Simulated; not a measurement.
TiNi: single-point calculation

- system: TiNi (4 atoms in the cell)
- method: DFT, PBEsol, plane waves, PAW, no spin polarisation

The structure derives from an entry of the Crystallography Open Database. Figures and captions count atoms from 1; the log counts them from 0 in places.

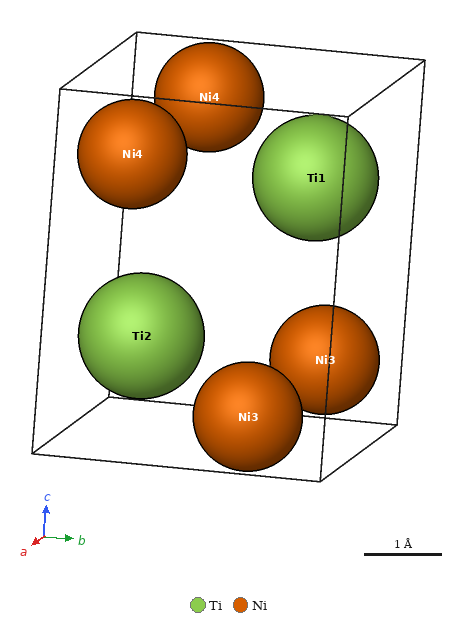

*The input geometry (spheres-only view of the cell of the calculation, seen slightly off an axis; atoms are numbered from 1 in the order of the input).*

The input:
```yaml
crystal:
  lattice:
    - [2.9365707615, 0.0, -0.1258405202]
    - [0.0, 3.9974449064, 0.0]
    - [-0.8708082561, 0.0, 4.7008166648]
  atoms:
    - { symbol: Ti, position: [0.382878794, 0.75, 0.7172310827] }
    - { symbol: Ti, position: [0.617121206, 0.25, 0.2827689173] }
    - { symbol: Ni, position: [0.0665839064, 0.75, 0.1698182806] }
    - { symbol: Ni, position: [0.9334160936, 0.25, 0.8301817194] }
basis:
  ecutwfc: 420
  ecutrho_ratio: 4
kpoints:
  mp_grid: { grid: [12, 8, 8] }
hamiltonian:
  xc: pbesol
scf:
  occupations: { method: gaussian, width: 0.05 }
  mixing: { preconditioner: kerker_dos }
output:
  forces: true
  stress: true
```

Hardware: 4 threads of Intel Xeon @ 2.50GHz (Skylake/Cascade Lake), 32 GiB of memory available, shared host.

Launch command:
```bash
dft run input.yaml --threads 4 --pin off --max-ram 9216MiB --backend cpu --events-out ev --progress --plain --runs-dir out
```

The program's output:
```
Engine: dft, x86_64-unknown-linux-gnu
Pseudopotentials: kind: paw
Pseudopotential: Ti, paw, valence charge 12, recommended cutoff 420 eV (normal), Ti.paw
Pseudopotential: Ni, paw, valence charge 18, recommended cutoff 420 eV (normal), Ni.paw
Functional definition: PBEsol
  exchange = pbesol_x
  correlation = pbesol_c
Crystal: 4 atoms, lattice volume = 54.744 Å³
Basis set: ecut = 420 eV, 1061 PW (Γ), exchange–correlation on 40×54×64 points (8 copies of the dense FFT grid, shifted against one another)
Bands: 36, of which v1, the nominal top of the filled ones, is band 30 counted from 1 (29 counted from 0)
Symmetry: 4 space group operations
Space group: P21/m (ITA 11), of the structure as read, at distance tolerance 3.8e-5 Å
k-points: 250 of 768
Non-local potential: Ti, projectors of the file, l = 0: 3, l = 1: 2, l = 2: 3, l = 3: 1
Non-local potential: Ni, projectors of the file, l = 0: 3, l = 1: 2, l = 2: 3, l = 3: 1
PAW form: soft (Blöchl's): semilocal exchange-correlation on the pseudo side does not see the compensation charge
PAW frozen core: Ti, regenerated for the run's functional, and the local potential with it (the file was generated under x = pbe(κ = 0.804, μ = 0.2195149727645171), c = pbe(β = 0.06672455060314922))
PAW frozen core: Ni, regenerated for the run's functional, and the local potential with it (the file was generated under x = pbe(κ = 0.804, μ = 0.2195149727645171), c = pbe(β = 0.06672455060314922))
PAW one-centre angular grid: Ti, 590 points (default); XC on 64 Gauss nodes
PAW one-centre angular grid: Ni, 590 points (default); XC on 64 Gauss nodes
Initial density: superposition of atomic densities (neutral atoms: chi_scale 0, normalization atom), corrected by the library's trained network
Initial wavefunctions: pseudopotential atomic-orbital guess
Functional: x = pbesol(κ = 0.804, μ = 0.12345679012345678), c = pbesol(β = 0.046)
SCF iter   1: F=—  HF=-16559.409581 eV  |F-HF|=—  |Δ(HF+E_count)|=         —  Δρ=2.26e-2  dr2=1.60e-1  ethr=1.77e-3  ⟨swp⟩=3.6  Hψ=27383  notcnv=0
SCF iter   2: F=—  HF=-16559.427713 eV  |F-HF|=—  |Δ(HF+E_count)|=   1.81e-2  Δρ=3.42e-2  dr2=5.46e-1  ethr=2.67e-4  ⟨swp⟩=2.2  Hψ=16111  notcnv=0  defer=383  recentre
SCF iter   3: F=—  HF=-16559.389184 eV  |F-HF|=—  |Δ(HF+E_count)|=   3.85e-2  Δρ=9.24e-3  dr2=2.83e-2  ethr=2.67e-4  ⟨swp⟩=2.7  Hψ=13203  notcnv=0  defer=383
SCF iter   4: F=—  HF=-16559.383643 eV  |F-HF|=—  |Δ(HF+E_count)|=   5.54e-3  Δρ=1.51e-3  dr2=1.66e-3  ethr=4.72e-5  ⟨swp⟩=2.0  Hψ=13850  notcnv=0  defer=383
SCF iter   5: F=—  HF=-16559.383504 eV  |F-HF|=—  |Δ(HF+E_count)|=   1.39e-4  Δρ=2.03e-3  dr2=2.09e-3  ethr=2.77e-6  ⟨swp⟩=2.1  Hψ=12509  notcnv=0  defer=382
SCF iter   6: F=—  HF=-16559.383327 eV  |F-HF|=—  |Δ(HF+E_count)|=   1.77e-4  Δρ=2.74e-4  dr2=3.50e-5  ethr=2.77e-6  ⟨swp⟩=2.0  Hψ=10158  notcnv=0  defer=382
SCF iter   7: F=—  HF=-16559.383347 eV  |F-HF|=—  |Δ(HF+E_count)|=   2.07e-5  Δρ=3.84e-4  dr2=5.79e-5  ethr=5.83e-8  ⟨swp⟩=2.0  Hψ=12611  notcnv=0  defer=380
SCF iter   8: F=—  HF=-16559.383344 eV  |F-HF|=—  |Δ(HF+E_count)|=   3.79e-6  Δρ=3.60e-5  dr2=6.77e-7  ethr=5.83e-8  ⟨swp⟩=2.0  Hψ=10979  notcnv=0  defer=380
SCF iter   9: F=—  HF=-16559.383344 eV  |F-HF|=—  |Δ(HF+E_count)|=   4.27e-8  Δρ=3.54e-5  dr2=6.00e-7  ethr=1.13e-9  ⟨swp⟩=1.4  Hψ=8902  notcnv=0  defer=380
SCF iter  10: F=-16559.383344 eV  HF=-16559.383344 eV  |F-HF|=5.23e-9  |Δ(HF+E_count)|=   3.89e-8  Δρ=3.96e-6  dr2=8.09e-9  ethr=1.67e-10  ⟨swp⟩=3.1  Hψ=33883  notcnv=0
SCF 1 converged in 10 iterations: F = -16559.383344 eV  dr2 = 8.09e-9
  greatest PAW one-centre occupation: 1.000 electrons in one spin orbital (limit 2), on the Ni atom at site 3 (counted from 0), in its partial waves of l = 1
```

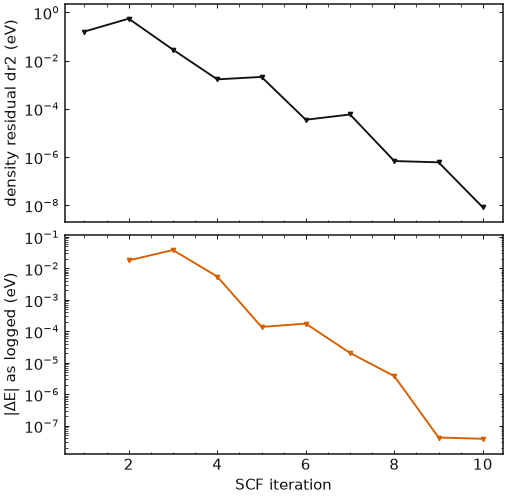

*Convergence of the self-consistent field: density residual dr2 and size of the energy change against the SCF iteration.*

The residual comes down, with one marked jump up, by a factor of about 3, at step 2.

```
SCF converged after 10 iterations
Free energy (F): -16559.383344 eV
Harris-Foulkes:  -16559.383344 eV  (|F-HF|=5.23e-9)
Internal energy: -16559.379827 eV  (E = F + TS)
E sigma→0 (E₀):  -16559.381585 eV
Entropy (-TS):   -0.003517 eV (-0.879 meV/atom)
Fermi energy:    15.727510 eV
--- Per-component energies (eV) ---
  E_band       = -930.171052
  E_kinetic    = 1112.038050
  E_local      = -9546.371906  (includes V_loc(G=0)·N_el)
  E_nonlocal   = 1282.768567
  E_hartree    = 4032.285352
  E_xc         = -364.501258
  E_vxc        = -464.508181  (∫ρ·V_xc dr)
  E_paw        = -5229.367615  (= ΣΔE_a)
  E_vpaw       = -1378.675066  (= ΣTr[D̂ρ^β])
  E_aug_tail   = 0.001193  (compensation charges beyond the density's cutoff)
  E_ewald      = -7846.905557
  E_core_change = 0.673346  (= ΣΔE_core)
  E_smearing   = -0.003517  (= −TS)
  E_closure    = -0.000000  (closes the sum)
  Σ components = -16559.383344   (vs F -16559.383344, Δ=0.00e0)
--- Forces (eV/Å), atoms counted from 1 ---
  atom   1  Ti     0.00410183    -0.00000000    -0.00193755
  atom   2  Ti    -0.00410183     0.00000000     0.00193755
  atom   3  Ni     0.01116766     0.00000000    -0.00187397
  atom   4  Ni    -0.01116766    -0.00000000     0.00187397
  max |Σ_I F_I| component: 1.73e-18 eV/Å
--- Stress (GPa, compression-positive) ---
       -4.642574      -0.000000      -0.094678
       -0.000000      -4.648797       0.000000
       -0.094678       0.000000      -4.592211
  P = ⅓ Tr σ = -4.6279 GPa (-46.279 kbar)
```

Summary:

| quantity | value |
| --- | --- |
| outcome | converged |
| space group (tolerance 0.01 Å) | P2₁/m (11) |
| electrons treated | 60 |
| free energy | −16559.3833 eV |
| Fermi energy | 15.728 eV |
| pressure | −4.63 GPa |
| largest force (length of the vector) | 0.011 eV/Å |
| wall time | 8.4 s (CPU time 31 s) |
| peak memory | 0.69 GiB |

Remarks:

Settings chosen away from the usual ones: scf.mixing.preconditioner = "kerker_dos". The run has no spin polarisation, so a magnetic state may lie lower.
